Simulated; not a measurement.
# Ca: a superstructure and its bands

Ca, tetragonal, space group P4₁2₁2 (No. 92); a = 4.561 Å and c = 16.031 Å. Its primitive cell is 8 times as large as that of a simpler lattice with one atom a cell, if the small shifts of its atoms are ignored. The map shows how much of each wave vector k of the small cell the states hold. For this picture levels are drawn 120 meV wide (full width at half height); dark means much weight. Taken from an LDA calculation by the program (a plane-wave cutoff of 420 eV and 8 × 8 × 2 k-points). Zero is the Fermi level. Labels are those of the small cell's zone, taken as ideal.

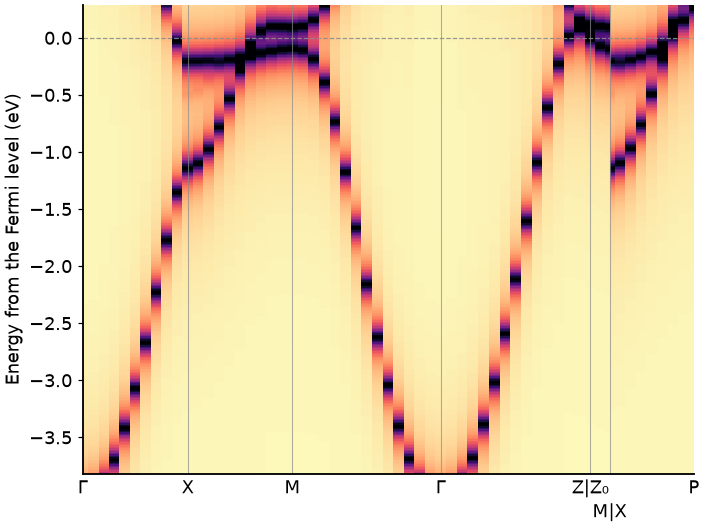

Between −3.8 eV and the Fermi level, 92 % of the weight lies in levels that hold at least 0.8 of a state (levels at one energy counted together), and 5 % in levels under half. The small cell's filled bands are therefore still easy to follow.

## Exercises

1. Why are some of the bands faint?

## Answers

1. The true cell is eight times as large, so eight wave vectors of the small cell fold onto one, and the distortion mixes their states. A state's shares over them add up to one. A state that is faint here has its weight at the others.

Spin–orbit coupling is left out. Ca normally takes another structure (Fm3̄m).

The underlying crystal structure is not the ambient form of Ca, or its cell was measured under non-ambient conditions.

Run time: 65 s on 4 threads of Intel Xeon Platinum 8259CL at 2.50GHz (Skylake/Cascade Lake), shared host (SCF, states at listed k-points, bands and DOS, LDA, Ca, 8 atoms, k-mesh 8×8×2, cutoff 420 eV, dense mesh 10×10×4).
